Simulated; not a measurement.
# YbP (Fm-3m): phonon-mediated transition temperature

Wanted: λ, ω_log and Tc of YbP (Fm-3m). The cell shown first is a relaxed one, from steps not shown here.

Method: DFT PBEsol, scalar-relativistic, plane waves, PAW; PAW set soft_1.

## Step 1: The cell after earlier relaxation steps

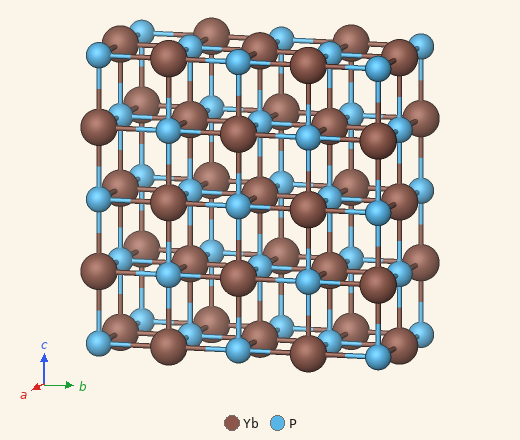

Start, viewed slightly off an axis; ytterbium brown, phosphorus blue. 1×2×2 cells are drawn. This picture shows the conventional cell, with its axes. Some periodic images of atoms are drawn too.

Coordinates:

```cif
data_structure
_symmetry_space_group_name_H-M 'Fm-3m'
_symmetry_Int_Tables_number 225
_cell_length_a 5.5164
_cell_length_b 5.5164
_cell_length_c 5.5164
_cell_angle_alpha 90.000
_cell_angle_beta 90.000
_cell_angle_gamma 90.000
_cell_volume 167.87
loop_
_atom_site_label
_atom_site_type_symbol
_atom_site_symmetry_multiplicity
_atom_site_Wyckoff_symbol
_atom_site_fract_x
_atom_site_fract_y
_atom_site_fract_z
_atom_site_occupancy
Yb1 Yb 4 b 0.50000 0.00000 0.00000 1
P1 P 4 a 0.00000 0.00000 0.00000 1
```

## Step 2: Coupling and resistivity: q 2×2×2, k 8×8×8, scattering 12×12×12

The run that gives the couplings also evaluates McMillan's and Allen and Dynes's formulas and, where asked, the Eliashberg equations, over a range of μ*.

The input, input.yaml:

```yaml
crystal:
  lattice:
    - [0.0, 2.7582091876, 2.7582091876]
    - [2.7582091876, 0.0, 2.7582091876]
    - [2.7582091876, 2.7582091876, 0.0]
  atoms:
    - { symbol: Yb, position: [0.5, 0.5, 0.5] }
    - { symbol: P, position: [0.0, 0.0, 0.0] }
kpoints:
  mp_grid: { grid: [8, 8, 8] }
hamiltonian:
  xc: pbesol
  pseudopotentials: { kind: paw, paw: { folder: soft_1 }, xc_functional: pbe }
scf:
  occupations: { method: methfessel_paxton, width: 0.2 }
output:
  eigenvalues: true
phonons:
  method: dfpt
  qmesh: [2, 2, 2]
  temperatures: { t_max: 1000, t_step: 50 }
  qpath:
    path:
      - [[0.0, 0.0, 0.0], [0.5, 0.0, 0.5], [0.625, 0.25, 0.625]]
      - [[0.375, 0.375, 0.75], [0.0, 0.0, 0.0], [0.5, 0.5, 0.5], [0.5, 0.25, 0.75], [0.5, 0.0, 0.5]]
    npoints: 10
  electrical_resistivity:
    mesh: [12, 12, 12]
    temperatures: [20.0, 50.0, 77.0, 100.0, 150.0, 200.0, 300.0, 400.0, 600.0, 800.0]
  superconductivity: { mesh: [12, 12, 12] }
```

On the command line:

```console
$ dft run input.yaml --threads 4 --pin off --max-ram 12288MiB --backend cpu --events-out ev --progress --plain --runs-dir out
```

Numbers of over 12 decimals in the logs are rounded to 6 here.

Output:

```text
Engine: dft, aarch64-unknown-linux-gnu
Pseudopotentials: kind: paw
Pseudopotential: Yb, paw, valence charge 24, recommended cutoff 420 eV (normal), soft_1/Yb.paw
Pseudopotential: P, paw, valence charge 5, recommended cutoff 420 eV (normal), soft_1/P.paw
Functional definition: PBEsol
  exchange = pbesol_x
  correlation = pbesol_c
Crystal: 2 atoms, lattice volume = 41.967 Å³
Basis set: ecut = 420 eV, 869 PW (Γ), exchange–correlation on 54×54×54 points (8 copies of the dense FFT grid, shifted against one another)
Bands: 19, of which v1, the nominal top of the filled ones, is band 15 counted from 1 (14 counted from 0)
Symmetry: 48 space group operations
k-points: 29 of 512
Non-local potential: Yb, projectors of the file, l = 0: 3, l = 1: 2, l = 2: 2, l = 3: 3
Non-local potential: P, projectors of the file, l = 0: 2, l = 1: 2, l = 2: 1
PAW form: soft (Blöchl's): semilocal exchange-correlation on the pseudo side does not see the compensation charge
PAW frozen core: Yb, regenerated for the run's functional, and the local potential with it (the file was generated under x = pbe(κ = 0.804, μ = 0.219515), c = pbe(β = 0.066725))
PAW frozen core: P, regenerated for the run's functional, and the local potential with it (the file was generated under x = pbe(κ = 0.804, μ = 0.219515), c = pbe(β = 0.066725))
PAW one-centre angular grid: Yb, 590 points (default); XC on 64 Gauss nodes
PAW one-centre angular grid: P, 110 points (default); XC on 64 Gauss nodes
Initial density: superposition of atomic densities (chi_scale 0.1, normalization cell)
Initial wavefunctions: pseudopotential atomic-orbital guess
Functional: x = pbesol(κ = 0.804, μ = 0.123457), c = pbesol(β = 0.046)
SCF iter   1: F=—  HF=-14420.328873 eV  |F-HF|=—  |Δ(HF+E_count)|=         —  Δρ=1.60e-1  dr2=9.64e0  ethr=3.10e-3  ⟨swp⟩=6.7  Hψ=3296  notcnv=0
preconditioner: auto → Kerker (q_TF=auto, 2.565 Å⁻¹)  [metal: Δε(μ)=0.008 eV  Ē_g=10.429 eV  σ=0.200 eV  W_gap=0.04  n_scr=14 (ndim 8)  ℏωp=29.8 eV  f_vac=0.000  D(μ)=18.68/eV (n_scr^D=530)]
SCF iter   2: F=—  HF=-14419.507143 eV  |F-HF|=—  |Δ(HF+E_count)|=   8.22e-1  S|Δr|=    0.00e0  Δρ=7.20e-2  dr2=2.16e0  ethr=3.10e-3  ⟨swp⟩=3.6  Hψ=1231  notcnv=0  defer=1
SCF iter   3: F=—  HF=-14419.284971 eV  |F-HF|=—  |Δ(HF+E_count)|=   2.22e-1  S|Δr|=    0.00e0  Δρ=8.42e-3  dr2=1.52e-2  ethr=3.10e-3  ⟨swp⟩=3.1  Hψ=1063  notcnv=0
SCF iter   4: F=—  HF=-14419.291855 eV  |F-HF|=—  |Δ(HF+E_count)|=   6.88e-3  S|Δr|=    0.00e0  Δρ=3.48e-3  dr2=5.93e-3  ethr=5.25e-5  ⟨swp⟩=2.6  Hψ=1181  notcnv=0
SCF iter   5: F=—  HF=-14419.295849 eV  |F-HF|=—  |Δ(HF+E_count)|=   3.99e-3  S|Δr|=    0.00e0  Δρ=4.00e-3  dr2=5.45e-3  ethr=2.05e-5  ⟨swp⟩=2.0  Hψ=953  notcnv=0
SCF iter   6: F=—  HF=-14419.295466 eV  |F-HF|=—  |Δ(HF+E_count)|=   3.82e-4  S|Δr|=    0.00e0  Δρ=4.04e-3  dr2=6.26e-3  ethr=1.88e-5  ⟨swp⟩=1.0  Hψ=551  notcnv=0
SCF iter   7: F=—  HF=-14419.294671 eV  |F-HF|=—  |Δ(HF+E_count)|=   7.95e-4  S|Δr|=    0.00e0  Δρ=4.79e-4  dr2=1.05e-4  ethr=1.88e-5  ⟨swp⟩=2.1  Hψ=737  notcnv=0
SCF iter   8: F=—  HF=-14419.294655 eV  |F-HF|=—  |Δ(HF+E_count)|=   1.57e-5  S|Δr|=    0.00e0  Δρ=3.57e-4  dr2=4.89e-5  ethr=3.62e-7  ⟨swp⟩=2.2  Hψ=961  notcnv=0
SCF iter   9: F=—  HF=-14419.294654 eV  |F-HF|=—  |Δ(HF+E_count)|=   1.58e-6  S|Δr|=    0.00e0  Δρ=9.51e-5  dr2=2.62e-6  ethr=1.69e-7  ⟨swp⟩=2.1  Hψ=744  notcnv=0
SCF iter  10: F=—  HF=-14419.294654 eV  |F-HF|=—  |Δ(HF+E_count)|=   2.88e-7  S|Δr|=    0.00e0  Δρ=2.35e-5  dr2=1.54e-7  ethr=9.03e-9  ⟨swp⟩=2.4  Hψ=926  notcnv=0
[...]
SCF 1 converged in 13 iterations: F = -14419.294654 eV  dr2 = 1.44e-12
  greatest PAW one-centre occupation: 0.997 electrons in one spin orbital (limit 2), on the Yb atom at site 0 (counted from 0), in its partial waves of l = 0
phonons: the bands overlap, so this run is a metal and interpolates without the dipole-dipole term. If the crystal is really an insulator or semiconductor, its LO-TO splitting is missing
NSCF: frozen V_eff on 29 k-points
NSCF: frozen V_eff on 59 k-points
DFPT response loops at q = (0, 0, 0) (fractional): preconditioner auto → Kerker (q_TF=auto, 2.565 Å⁻¹) (partly filled bands, converged f_vac=0.000); β = 1.00, the filter's whole step (`scf.mixing.beta` (0.50) is not read by the response loops under this deck's `scf.mixing.preconditioner`; to damp them name `kerker` or `kerker_dos`, under which they read `scf.mixing.beta`, and type it under 1.00, their step now; both keys bind the ground state too); Broyden in place of MSR1
NSCF: frozen V_eff on 300 k-points
DFPT response loops at q = (0, 0, -0.5) (fractional): mixed as the last ones told, above
NSCF: frozen V_eff on 190 k-points
DFPT response loops at q = (0, -0.5, -0.5) (fractional): mixed as the last ones told, above
[...]
SCF iter   4: F=—  HF=-14419.291855 eV  |F-HF|=—  |Δ(HF+E_count)|=   6.88e-3  S|Δr|=    0.00e0  Δρ=3.48e-3  dr2=5.93e-3  ethr=5.25e-5  ⟨swp⟩=2.6  Hψ=1181  notcnv=0
SCF iter   5: F=—  HF=-14419.295849 eV  |F-HF|=—  |Δ(HF+E_count)|=   3.99e-3  S|Δr|=    0.00e0  Δρ=4.00e-3  dr2=5.45e-3  ethr=2.05e-5  ⟨swp⟩=2.0  Hψ=953  notcnv=0
SCF iter   6: F=—  HF=-14419.295466 eV  |F-HF|=—  |Δ(HF+E_count)|=   3.82e-4  S|Δr|=    0.00e0  Δρ=4.04e-3  dr2=6.26e-3  ethr=1.88e-5  ⟨swp⟩=1.0  Hψ=551  notcnv=0
SCF iter   7: F=—  HF=-14419.294671 eV  |F-HF|=—  |Δ(HF+E_count)|=   7.95e-4  S|Δr|=    0.00e0  Δρ=4.79e-4  dr2=1.05e-4  ethr=1.88e-5  ⟨swp⟩=2.1  Hψ=737  notcnv=0
SCF iter   8: F=—  HF=-14419.294655 eV  |F-HF|=—  |Δ(HF+E_count)|=   1.57e-5  S|Δr|=    0.00e0  Δρ=3.57e-4  dr2=4.89e-5  ethr=3.62e-7  ⟨swp⟩=2.2  Hψ=961  notcnv=0
SCF iter   9: F=—  HF=-14419.294654 eV  |F-HF|=—  |Δ(HF+E_count)|=   1.58e-6  S|Δr|=    0.00e0  Δρ=9.51e-5  dr2=2.62e-6  ethr=1.69e-7  ⟨swp⟩=2.1  Hψ=744  notcnv=0
SCF iter  10: F=—  HF=-14419.294654 eV  |F-HF|=—  |Δ(HF+E_count)|=   2.88e-7  S|Δr|=    0.00e0  Δρ=2.35e-5  dr2=1.54e-7  ethr=9.03e-9  ⟨swp⟩=2.4  Hψ=926  notcnv=0
SCF iter  11: F=—  HF=-14419.294654 eV  |F-HF|=—  |Δ(HF+E_count)|=   2.69e-8  S|Δr|=    0.00e0  Δρ=2.12e-6  dr2=1.37e-9  ethr=5.31e-10  ⟨swp⟩=2.2  Hψ=978  notcnv=0
SCF iter  12: F=—  HF=-14419.294654 eV  |F-HF|=—  |Δ(HF+E_count)|=  2.69e-10  S|Δr|=    0.00e0  Δρ=4.76e-7  dr2=4.36e-11  ethr=4.71e-12  ⟨swp⟩=2.8  Hψ=1121  notcnv=0
SCF iter  13: F=-14419.294654 eV  HF=-14419.294654 eV  |F-HF|=3.64e-12  |Δ(HF+E_count)|=  3.27e-11  S|Δr|=    0.00e0  Δρ=7.69e-8  dr2=1.45e-12  ethr=1.00e-12  ⟨swp⟩=4.4  Hψ=1860  notcnv=0
SCF 2 converged in 13 iterations: F = -14419.294654 eV  dr2 = 1.45e-12
NSCF: frozen V_eff on 29 k-points
NSCF: frozen V_eff on 29 k-points
[...]
T (K)       trace/3  mesh converged            xx            yy            zz    lowest order   relaxation time
     20.00     1.3295e-2              no     1.3295e-2     1.3295e-2     1.3295e-2       2.3190e-2         2.0072e-2
     50.00     3.3206e-1              no     3.3206e-1     3.3206e-1     3.3206e-1       4.3968e-1         3.6654e-1
     77.00     9.8633e-1              no     9.8633e-1     9.8633e-1     9.8633e-1        1.2369e0          1.0217e0
    100.00      1.7676e0              no      1.7676e0      1.7676e0      1.7676e0        2.1396e0          1.7936e0
    150.00      3.7561e0              no      3.7561e0      3.7561e0      3.7561e0        4.3278e0          3.7535e0
    200.00      5.7742e0              no      5.7742e0      5.7742e0      5.7742e0        6.5323e0          5.7458e0
    300.00      9.6471e0              no      9.6471e0      9.6471e0      9.6471e0        1.0819e1          9.5756e0
    400.00      1.3421e1              no      1.3421e1      1.3421e1      1.3421e1        1.5033e1          1.3306e1
    600.00      2.1047e1              no      2.1047e1      2.1047e1      2.1047e1        2.3556e1          2.0816e1
    800.00      2.9071e1              no      2.9071e1      2.9071e1      2.9071e1        3.2478e1          2.8671e1
  mean free path at 20 K (of a tensor a third of its trace): 7485 nm by what each carries, 6473 by the Fermi surface alone
  Hall coefficient in a weak field at 20 K (a third of the trace): 2.250e-10 m³/C (as a tensor it moves by 2.1 % between the two finest meshes); by each state's relaxation time: 2.408e-10 m³/C; by a constant relaxation time: 2.110e-10 m³/C
  mean free path at 50 K (of a tensor a third of its trace): 310 nm by what each carries, 259 by the Fermi surface alone
  Hall coefficient in a weak field at 50 K (a third of the trace): 2.409e-10 m³/C (as a tensor it moves by 1.9 % between the two finest meshes); by each state's relaxation time: 2.424e-10 m³/C; by a constant relaxation time: 2.109e-10 m³/C
  mean free path at 77 K (of a tensor a third of its trace): 101 nm by what each carries, 87.3 by the Fermi surface alone
  Hall coefficient in a weak field at 77 K (a third of the trace): 2.309e-10 m³/C (as a tensor it moves by 3.2 % between the two finest meshes); by each state's relaxation time: 2.301e-10 m³/C; by a constant relaxation time: 2.111e-10 m³/C
  mean free path at 100 K (of a tensor a third of its trace): 55.3 nm by what each carries, 48.7 by the Fermi surface alone
  Hall coefficient in a weak field at 100 K (a third of the trace): 2.239e-10 m³/C (as a tensor it moves by 3.4 % between the two finest meshes); by each state's relaxation time: 2.216e-10 m³/C; by a constant relaxation time: 2.116e-10 m³/C
  mean free path at 150 K (of a tensor a third of its trace): 25.2 nm by what each carries, 22.9 by the Fermi surface alone
  Hall coefficient in a weak field at 150 K (a third of the trace): 2.139e-10 m³/C (as a tensor it moves by 3.2 % between the two finest meshes); by each state's relaxation time: 2.101e-10 m³/C; by a constant relaxation time: 2.131e-10 m³/C
  mean free path at 200 K (of a tensor a third of its trace): 16.1 nm by what each carries, 14.9 by the Fermi surface alone
  Hall coefficient in a weak field at 200 K (a third of the trace): 2.100e-10 m³/C (as a tensor it moves by 2.7 % between the two finest meshes); by each state's relaxation time: 2.058e-10 m³/C; by a constant relaxation time: 2.152e-10 m³/C
  mean free path at 300 K (of a tensor a third of its trace): 9.60 nm by what each carries, 8.92 by the Fermi surface alone
  Hall coefficient in a weak field at 300 K (a third of the trace): 2.105e-10 m³/C (as a tensor it moves by 1.3 % between the two finest meshes); by each state's relaxation time: 2.061e-10 m³/C; by a constant relaxation time: 2.212e-10 m³/C
  mean free path at 400 K (of a tensor a third of its trace): 6.97 nm by what each carries, 6.41 by the Fermi surface alone
  Hall coefficient in a weak field at 400 K (a third of the trace): 2.159e-10 m³/C (as a tensor it moves by 0.4 % between the two finest meshes); by each state's relaxation time: 2.115e-10 m³/C; by a constant relaxation time: 2.301e-10 m³/C
  mean free path at 600 K (of a tensor a third of its trace): 4.66 nm by what each carries, 4.09 by the Fermi surface alone
  Hall coefficient in a weak field at 600 K (a third of the trace): 2.368e-10 m³/C (as a tensor it moves by 3.6 % between the two finest meshes); by each state's relaxation time: 2.328e-10 m³/C; by a constant relaxation time: 2.572e-10 m³/C
  mean free path at 800 K (of a tensor a third of its trace): 3.63 nm by what each carries, 2.96 by the Fermi surface alone
  Hall coefficient in a weak field at 800 K (a third of the trace): 2.697e-10 m³/C (as a tensor it moves by 5.4 % between the two finest meshes); by each state's relaxation time: 2.662e-10 m³/C; by a constant relaxation time: 2.944e-10 m³/C
  the resistivity times a path that all electrons share, by the Fermi surface of the deck's mesh alone (a third of the trace): 8.606e-16 Ω·m²
  not converged in the mesh (λ; λ_tr; the resistivity at 20 K by 18.73 %; the resistivity at 50 K by 19.21 %; the resistivity at 77 K by 19.00 %; the resistivity at 100 K by 18.65 %; the resistivity at 150 K by 18.30 %; the resistivity at 200 K by 18.19 %; the resistivity at 300 K by 18.18 %; the resistivity at 400 K by 18.27 %; the resistivity at 600 K by 18.71 %; the resistivity at 800 K by 19.27 %): between neighb [...]
  vibrations of 8 cells: unjudged by the run; compare a larger repeat
  the changes of the potential over all sites missed a rigid shift's by 0.00 % (the site terms' by 0.01 %)
--- Superconductivity: potentials and phonons of a 2×2×2 supercell ---
           mesh         λ    ħω_log (meV)  μ* declared at (meV)
       12×12×12    0.1449          20.247               24.971
          6×6×6    0.1166          20.041               24.696
          3×3×3    0.1226          20.505               24.791
  λ by the species' shares of the modes' patterns: Yb 0.0581, P 0.0869
  with the Fermi level up to 33.3 meV (the hardest mode) off, states and modes as they are: density of states 1.4357 to 1.8279 /eV of one spin and cell, λ 0.1382 to 0.1476
  transition temperature on the deck's mesh (K), isotropic and anisotropic, restricted to the Fermi surface (FSR) and over the full bandwidth (FBW), and the last with the density of states resolved in a narrower window:
        μ*   McMillan   Allen–Dynes      iso. FSR      iso. FBW    aniso. FSR    aniso. FBW  narrow window
      0.08      0.000         0.000    none_found    none_found    none_found    none_found     none_found
      0.10      0.000         0.000    none_found    none_found    none_found    none_found     none_found
      0.12      0.000         0.000    none_found    none_found    none_found    none_found     none_found
      0.13      0.000         0.000    none_found    none_found    none_found    none_found     none_found
      0.14          -             -    none_found    none_found    none_found    none_found     none_found
      0.16          -             -    none_found    none_found    none_found    none_found     none_found
      0.20          -             -    none_found    none_found    none_found    none_found     none_found
  none_found: no transition down to 0.1 K
  isotope coefficients −∂ln Tc/∂ln M under μ* = 0.13, the force constants as they are, of the isotropic transitions restricted to the Fermi surface and over the full bandwidth: Yb - and -, P - and -
  not converged in the mesh (λ): between neighbouring meshes, the two finest first, λ moves by 19.59 % and 5.15 % and the anisotropic transition temperature over the full bandwidth at μ* = 0.13 by nothing (neither mesh has one) and nothing (neither mesh has one); converged means that the two finest part by at most 2.00 % and 5.00 %
  vibrations of 8 cells: unjudged by the run; compare a larger repeat
  the changes of the potential over all sites missed a rigid shift's by 0.00 % (the site terms' by 0.01 %)
[key lines of the parts left out:]
SCF converged after 13 iterations
Free energy (F): -14419.294654 eV
Fermi energy:    11.387470 eV
```

It took 1.7 min on 4 threads of Arm Neoverse V1, shared host; peak memory 1.8 GiB; 6.3 min of CPU time.

In the SCF lines HF is the Harris–Foulkes energy and dr2 the Hartree energy of the density residual, in eV; the loop may stop once dr2 is under the threshold and the program's other checks hold. Hψ counts applications of the Hamiltonian.

This step gave:

* volume per atom: 20.98 Å³/atom
* metallic on mesh: yes
* gap on the k-mesh: 0 eV
* zero point energy: 0.06372 eV/cell
* share of imaginary modes in the plain interpolation between solved wavevectors: 0
* highest frequency, solved or plainly interpolated: 268.9 cm⁻¹
* Debye temperature (second moment): 350 K
* resistivity at 300 K: 9.647 μΩ cm
* coupling constant λ: 0.1449
* density of states at the Fermi level: 1.608 states/eV a spin and cell
* log mean phonon energy ħω_log: 20.25 meV
* transport coupling constant λ_tr: 0.1715, 0.1715, 0.1715 (xx, yy, zz)
* Drude plasma energy: 4.222, 4.222, 4.222 eV (xx, yy, zz)
* resistivity times mean free path: 8.606, 8.606, 8.606 × 10⁻¹⁶ Ω m² (xx, yy, zz)
* second-moment phonon energy ħω₂: 24.97 meV
* coupling λ by branch: 0.0217, 0.0185, 0.0166, 0.0379, 0.0281, 0.0221 (branches by rank of frequency)

An empty cell: under 1 mK by a formula, or no transition down to the floor of the Eliashberg search. Transition temperatures:

```tsv
μ*	McMillan Tc (K)	Allen–Dynes Tc (K)
0.08	-	-
0.1	-	-
0.12	-	-
0.13	-	-
0.14	-	-
0.16	-	-
0.2	-	-
```

[end of part 1 of 2]

[Logs are printed without paths, hosts, clocks, repeated set-up lines and the standing remarks that a program may print on its own settings, such as how far it seeks lower states.]

[Hosts, paths, dates, database ids (printed as entryN), source tags and the programs' standing remarks are cut or masked in the printed files.]
